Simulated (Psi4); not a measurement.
# CAM-B3LYP/def2-SVP run of C3H6O (propylene oxide)

What is the energy change on altering one bond length of C3H6O (propylene oxide) at CAM-B3LYP/def2-SVP? 

The results are computed with Psi4 1.11.

1 further run of the same task is left out (set aside as unsound or not needed).

**The experiment to reproduce.**

From NIST CCCBDB, for the gas: dipole moment 2.01 D.

The runs below are set against these values where they give the same quantity.

### Step 1. The molecule

The species is C3H6O (10 atoms), meant as a singlet with charge 0. As SMILES, `CC1CO1`. The coordinates come from a PBE0-D4/def2-TZVP relaxation.

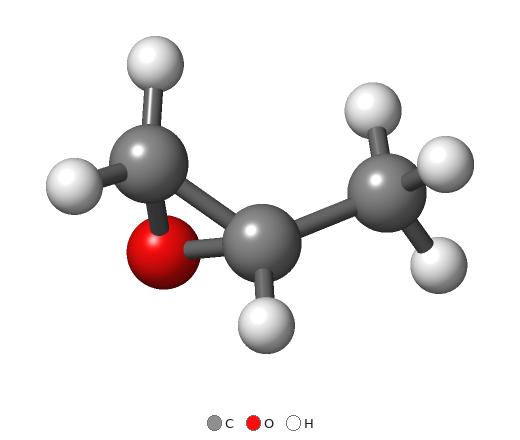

Viewed from a chosen angle; carbon grey, oxygen red, hydrogen white.

### Step 2. Energy and gradient at CAM-B3LYP/def2-SVP

calc.dat

```
memory 1600 mb

molecule {
  0 1
  C      0.210800     0.403200    -1.162600
  C      0.448800    -0.233800     0.169000
  C     -0.546800    -0.202400     1.234900
  O     -0.330600    -1.380700     0.475800
  H     -0.858600     0.462700    -1.372600
  H      0.629100     1.412900    -1.185300
  H      0.685000    -0.176600    -1.958300
  H      1.492600    -0.328400     0.468200
  H     -1.496300     0.297800     1.056000
  H     -0.234000    -0.254600     2.274900
  units angstrom
  symmetry c1
  no_reorient
  no_com
}

set {
  basis def2-SVP
  puream true
  e_convergence 1e-09
  d_convergence 1e-08
  scf_type pk
  dft_radial_points 99
  dft_spherical_points 590
}

e, wfn = gradient("cam-b3lyp", return_wfn=True)
oeprop(wfn, "QUADRUPOLE", "LOWDIN_CHARGES", "MULLIKEN_CHARGES", title="CAM-B3LYP")
```

Started as:

```bash
psi4 -i calc.dat -o calc.out -n 1
```

calc.out:

```text
[...]
  Running in c1 symmetry.
[...]
  Nuclear repulsion =  125.391482088641496
[...]
  Multiplicity = 1
[...]
  Nalpha       = 16
  Nbeta        = 16
[...]
    Number of basis functions: 86
[...]
   @RKS iter   1:  -192.69416607815901   -2.15335e-01   6.64541e-03 ADIIS/DIIS
[...]
   @RKS iter  11:  -192.86599886008153   -9.83391e-12   5.49769e-09 DIIS
[...]
  @RKS Final Energy:  -192.86599886008153
   => Energetics <=
    Nuclear Repulsion Energy =            125.3914820886414958
    One-Electron Energy =                -508.9549569621094065
    Two-Electron Energy =                 210.2704430060855429
    DFT Exchange-Correlation Energy =     -19.5729669926991825
    Empirical Dispersion Energy =           0.0000000000000000
    VV10 Nonlocal Energy =                  0.0000000000000000
    Total Energy =                       -192.8659988600815325
[...]
  -Total Gradient:
     Atom            X                  Y                   Z
    ------   -----------------  -----------------  -----------------
       1       -0.000796262305     0.000289995391    -0.001679581058
       2        0.003779826983     0.004375551313     0.000545287036
       3       -0.000640891389     0.005874370337     0.003282124619
       4       -0.001020982418    -0.004500598569    -0.000109539928
       5        0.005101909789    -0.000099505766     0.001212303231
       6       -0.001993868319    -0.004903096645     0.000500368528
       7       -0.002092095170     0.002750560690     0.003795143610
       8       -0.006319747146     0.000044317660    -0.001358628997
       9        0.005643805316    -0.003387981500     0.000367535921
      10       -0.001663599867    -0.000449831844    -0.006559280557
[...]
 Multipole Moments:
 ------------------------------------------------------------------------------------
     Multipole            Electronic (a.u.)      Nuclear  (a.u.)        Total (a.u.)
 ------------------------------------------------------------------------------------
 L = 1.  Multiply by 2.5417464519 to convert [e a0] to [Debye]
 Dipole X            :          3.5032740           -3.3073987            0.1958754
 Dipole Y            :         19.3358294          -18.5756299            0.7601995
 Dipole Z            :         -8.5335600            8.5738764            0.0403164
 Magnitude           :                                                    0.7860635
 L = 2.  Multiply by 1.3450342976 to convert [e a0^2] to [Debye ang]
 Quadrupole XX       :        -54.3970083           36.6647333          -17.7322750
 Quadrupole XY       :        -14.0813209           13.1790811           -0.9022397
[...]
```

It took 42 s on 1 thread of Intel Xeon Platinum 8259CL at 2.50GHz (Skylake/Cascade Lake), shared host; peak memory 1 GiB.

### Step 3. The distorted shape: a single-point energy at CAM-B3LYP/def2-SVP

calc.py

```python
import psi4

psi4.set_memory(1600000000)
psi4.set_num_threads(1)
psi4.core.set_output_file('run.log', False)

m = psi4.geometry("""
0 1
C
C 1 1.495183
C 2 1.458886 1 122.20106
O 3 1.418226 2 59.13745 1 103.93334
H 1 1.091447 2 110.5205 4 43.24521
H 1 1.093153 5 108.69779 2 -121.49635
H 1 1.092782 5 108.30038 6 -117.09148
H 2 1.9619 4 113.33884 3 108.58393
H 3 1.088005 4 115.27681 2 110.06305
H 3 1.087276 9 115.4942 4 -138.57538
symmetry c1
""")

psi4.set_options(dict(puream=True, e_convergence=1e-09, d_convergence=1e-08, scf_type='pk', dft_radial_points=99, dft_spherical_points=590))

energy_value, wavefunction = psi4.energy("cam-b3lyp/def2-SVP", return_wfn=True)
psi4.oeprop(wavefunction, "LOWDIN_CHARGES", "MULLIKEN_CHARGES", "QUADRUPOLE", title="CAM-B3LYP")
print(f'cam-b3lyp/def2-SVP energy: {energy_value:.10f} Eh')
```

Started as:

```bash
python calc.py
```

run.log (excerpt; [...] marks lines left out):

```text
[...]
  Running in c1 symmetry.
[...]
  Nuclear repulsion =  122.659903123080383
[...]
  Multiplicity = 1
[...]
  Nalpha       = 16
  Nbeta        = 16
[...]
    Number of basis functions: 86
[...]
   @RKS iter   1:  -192.51331395187412   -3.06307e-01   7.19250e-03 DIIS/ADIIS
[...]
   @RKS iter  12:  -192.74206545171566   -2.09468e-11   9.48184e-09 DIIS
[...]
  @RKS Final Energy:  -192.74206545171566
   => Energetics <=
    Nuclear Repulsion Energy =            122.6599031230803831
    One-Electron Energy =                -503.0446535252276590
    Two-Electron Energy =                 207.0731549154717754
    DFT Exchange-Correlation Energy =     -19.4304699650401425
    Empirical Dispersion Energy =           0.0000000000000000
    VV10 Nonlocal Energy =                  0.0000000000000000
    Total Energy =                       -192.7420654517156606
[...]
 Multipole Moments:
 ------------------------------------------------------------------------------------
     Multipole            Electronic (a.u.)      Nuclear  (a.u.)        Total (a.u.)
 ------------------------------------------------------------------------------------
 L = 1.  Multiply by 2.5417464519 to convert [e a0] to [Debye]
 Dipole X            :          2.3593374           -2.8337863           -0.4744489
 Dipole Y            :         -1.1362055            0.6066491           -0.5295564
 Dipole Z            :          1.9929272           -2.4663568           -0.4734296
 Magnitude           :                                                    0.8542057
 L = 2.  Multiply by 1.3450342976 to convert [e a0^2] to [Debye ang]
 Quadrupole XX       :        -61.5754548           40.9214055          -20.6540493
 Quadrupole XY       :          6.8846058           -6.2525456            0.6320602
[...]
  Mulliken Charges: (a.u.)
   Center  Symbol    Alpha    Beta     Spin     Total
       1     C     2.96723  2.96723  0.00000  0.06554
       2     C     3.02291  3.02291  0.00000 -0.04583
       3     C     2.92466  2.92466  0.00000  0.15069
       4     O     4.14504  4.14504  0.00000 -0.29008
       5     H     0.48896  0.48896  0.00000  0.02208
       6     H     0.48163  0.48163  0.00000  0.03674
       7     H     0.47807  0.47807  0.00000  0.04387
       8     H     0.52731  0.52731  0.00000 -0.05462
       9     H     0.48618  0.48618  0.00000  0.02765
      10     H     0.47802  0.47802  0.00000  0.04396
[...]
```

On the terminal:

```text
cam-b3lyp/def2-SVP energy: -192.7420654517 Eh
```

Run time: 32 s. Hardware: 1 thread of Intel Xeon Platinum 8259CL at 2.50GHz (Skylake/Cascade Lake), shared host; peak memory 0.99 GiB.

### Step 4. Outcome

At CAM-B3LYP/def2-SVP:

```
                                                         quantity          value
                                        first shape: total energy  -192.86600 Eh
                                       first shape: dipole moment         2.00 D
                                         first shape: HOMO energy       -9.03 eV
                                         first shape: LUMO energy        3.04 eV
                                       first shape: HOMO–LUMO gap       12.07 eV
                            first shape: largest force on an atom     0.349 eV/Å
                                    distorted shape: total energy  -192.74207 Eh
                                   distorted shape: dipole moment         2.17 D
                                     distorted shape: HOMO energy       -8.58 eV
                                     distorted shape: LUMO energy       -0.40 eV
                                   distorted shape: HOMO–LUMO gap        8.18 eV
energy change with the C2–H8 bond stretched from 1.090 to 1.962 Å       3.372 eV
```

What this shows: With the C2–H8 bond stretched from 1.090 to 1.962 Å the energy rises by 3.37 eV (325 kJ/mol). The first shape isn't relaxed at this level, so the change isn't measured from a minimum. A restricted reference can't describe the breaking bond well at this length. The largest force (first shape) is 0.35 eV/Å: the shape isn't a stationary point for this species at this level. The measured dipole moment is 2.01 D (NIST CCCBDB); the computed value is 0.01 D (0.6 %) too low.
